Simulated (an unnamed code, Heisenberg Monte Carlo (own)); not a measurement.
# hypothetical LuCr2Sn2: checking a spin model with pencil and paper

Given the computed couplings of hypothetical LuCr2Sn2, work out by hand what they imply, and check the program's own numbers.

Method: PBEsol; plane-wave spin-polarised DFT, collinear, default PAW files, exchange couplings from one run's states, in the unnamed code.

In doubt: couplings from runs with rigid moments are approximate, which bears on exchange couplings and what follows from them; warnings of the run leave room for a lower electronic state (unnamed code), so energies may not be the lowest and differences between runs may mislead.

### Step 1. Set-up

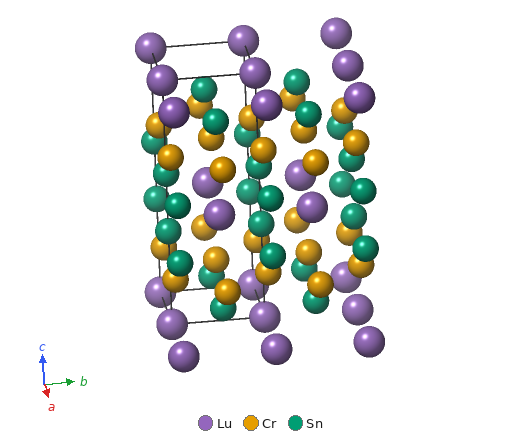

The starting structure, seen slightly off an axis (lutetium purple, chromium orange, tin teal). 2×2×1 cells are drawn. This picture shows the conventional cell, with its axes. Some periodic images of atoms are drawn too.

### Step 2. Given

File input.yaml:

```yaml
crystal:
  lattice:
    - [-2.10036846, 2.10036846, 5.85421156]
    - [2.10036846, -2.10036846, 5.85421156]
    - [2.10036846, 2.10036846, -5.85421156]
  atoms:
    - { symbol: Lu, position: [0.0, 0.0, 0.0] }
    - { symbol: Cr, position: [0.75, 0.25, 0.5], spin: 2.8 }
    - { symbol: Cr, position: [0.25, 0.75, 0.5], spin: -2.8 }
    - { symbol: Sn, position: [0.61790476, 0.61790476, 0.0] }
    - { symbol: Sn, position: [0.38209524, 0.38209524, 0.0] }
magnetization:
  spin_polarized: true
kpoints:
  mp_grid: { grid: [12, 12, 12] }
  band_path:
    path:
      - [0.0, 0.0, 0.0]
      - [0.0, 0.0, 0.5]
      - [0.25, 0.25, 0.25]
      - [0.0, 0.5, 0.0]
      - [0.0, 0.0, 0.0]
      - [0.5, 0.5, -0.5]
      - [0.2821806016, 0.7178193984, -0.2821806016]
    npoints: 11
hamiltonian:
  xc: pbesol
scf:
  occupations: { method: fermi_dirac, width: 0.05 }
  lower_state_search: "off"
output:
  write_bands: true
  eigenstates:
    nscf_kmesh: { grid: [16, 16, 16] }
    top_band: c61
    exchange_couplings: { magnetic: [{ species: Cr }] }
checkpoint:
  read: ground.run
```

Command:

```
$ dft run input.yaml --threads 2 --pin off --max-ram 5120MiB --backend cpu --events-out ev --progress --plain --runs-dir out
```

Numbers of over 12 decimals in the logs are rounded to 6 here.

Output:

```text
[...]
k-point 0 ↑: bands = [... 37 lower, 13.0860, 13.0860, 13.6891, 14.2856, 14.2856, 14.7554, 15.0594, 15.9315, ... 7 higher]
  k-point 1 ↑: bands = [... 37 lower, 12.9336, 13.0912, 13.5643, 14.0551, 14.4055, 14.8928, 15.0425, 15.7390, ... 7 higher]
  k-point 2 ↑: bands = [... 37 lower, 12.8389, 13.0273, 13.3560, 13.6828, 14.5938, 14.9103, 15.0338, 15.3465, ... 7 higher]
  k-point 162 ↓: bands = [... 37 lower, 12.7311, 13.0283, 13.2958, 14.5876, 14.5876, 14.8355, 15.3088, 15.9601, ... 7 higher]
[key lines of the parts left out:]
SCF converged after 2 iterations
Magnetization: -0.0000 μB (40.5000 up, 40.5000 down)
Free energy (F): -33209.064963 eV
Fermi energy:    13.799437 eV
```

Elapsed: 16 min, on 2 threads of Arm Neoverse V2, shared host; peak memory 2.5 GiB.

No rotation is typed; constrained moments failed or did not fit here, and the run fell back to rigid ones.

This run about the antiferromagnetic state, at rigid moments, gave the couplings below. The convention is E = −Σ J_ij e_i·e_j over ordered pairs of unit vectors, so every pair counts twice and J > 0 favours parallel moments. The Cr atoms that carry the moments see the same couplings, so one of them stands for all; s is +1 for neighbours whose moment is parallel in this state and −1 for opposed ones.

| distance (Å) | neighbours z | s | J (meV) |
| --- | --- | --- | --- |
| 2.97 | 4 | -1 | -29.7 |
| 4.20 | 4 | +1 | 7.76 |
| 5.85 | 2 | -1 | -0.986 |
| 5.94 | 4 | +1 | -0.911 |
| 6.56 | 8 | +1 | 2.01 |
| 6.64 | 8 | -1 | 0.695 |
| 7.21 | 4 | -1 | -2.35 |
| 7.21 | 4 | -1 | -3.79 |

Shells beyond 7.21 Å are left out: from this cut on the running sum stays, over the next shells, within 2.5 % of the sum out to 11.7 Å, so closeness to the program's value is partly built in; the exercise shows the formula.

### Step 3. Mean-field temperature

In mean field each spin sees h = 2 J₀ m along its own direction, with J₀ = Σ z s J (the 2 comes from counting each pair twice). For classical unit spins m = coth x − 1/x with x = h/k_BT, which is x/3 for small x, so order sets in at k_BT = 2 J₀/3.

| distance (Å) | z × s × J | term (meV) | running J₀ (meV) | 2 J₀/3k_B (K) |
| --- | --- | --- | --- | --- |
| 2.97 | 4 × (-1) × (-29.7) | 119 | 119 | 919 |
| 4.20 | 4 × (+1) × (7.76) | 31.0 | 150 | 1159 |
| 5.85 | 2 × (-1) × (-0.986) | 1.97 | 152 | 1175 |
| 5.94 | 4 × (+1) × (-0.911) | -3.64 | 148 | 1146 |
| 6.56 | 8 × (+1) × (2.01) | 16.1 | 164 | 1271 |
| 6.64 | 8 × (-1) × (0.695) | -5.56 | 159 | 1228 |
| 7.21 | 4 × (-1) × (-2.35) | 9.4 | 168 | 1300 |
| 7.21 | 4 × (-1) × (-3.79) | 15.2 | 183 | 1418 |

With k_B = 0.08617 meV/K: T = 2 × 183.2 / (3 × 0.08617) = 1418 K. The program, summing all shells, gives 1445 K.

### Step 4. A check against total energies

The energy of a collinear order is −Σ z s J a spin, with the signs s of that order. Summed by program over every pair out to 11.7 Å, against the free energies of self-consistent runs at a smearing of 0.05 eV (meV a magnetic atom, above «antiferro +−»; q in fractions of the reciprocal vectors of the smallest cell):

| typed order | from the couplings | self-consistent | largest moment (μB) |
| --- | --- | --- | --- |
| antiferro q=(1/2,1/2,1/2) +−−+ | 90.8 | 110 | 2.74 |
| ferro ++ | 284 | 261 | 2.62 |

### Step 5. Results

| Property | Result |
| --- | --- |
| J₀ from the table | 183 meV |
| mean-field temperature by hand | 1418 K |
| mean-field temperature of the program | 1445 K |

What this shows: The table gives J₀ = 183 meV and a mean-field temperature of 1418 K, 1.9 % from the program's value. Summed by distance, the neighbours at 2.97 Å support the order most, with 119 meV. The negative terms, 2 of 8, work against the order and lower J₀ by 9.20 meV together. The couplings miss the energies of the other orders by up to 17 %; leaving out the last 1 Å of pairs moves the sums by up to 5.01 meV. Fluctuations lower the estimate: 1047 K by Tyablikov, 1064 K by Monte Carlo (own code), smoothed heat-capacity peak and 1187 K by its susceptibility peak, against 1445 K in mean field.

What this leaves open: This exercise is set only for crystals whose listed pairs give the program's mean-field value within 4 %, so that agreement is no test of the method. Temperatures are for classical spins of fixed length. Couplings at rigid moments can miss size and sign. The program's own search for lower states was off in the run that this rests on. The compound is invented; its stability against other structures was not tested.

[Logs and program files are shortened in this print: banners, set-up blocks, solver, clock and traceback lines can be left out without a mark of their own.]

[Logs are printed without paths, hosts, clocks, repeated set-up lines and the standing remarks that a program may print on its own settings, such as how far it seeks lower states.]

[Hosts, paths, dates, database ids (printed as entryN), source tags and the programs' standing remarks are cut or masked in the printed files.]

[Where a cell is said to come from a database of computed structures, the database is the Materials Project.]
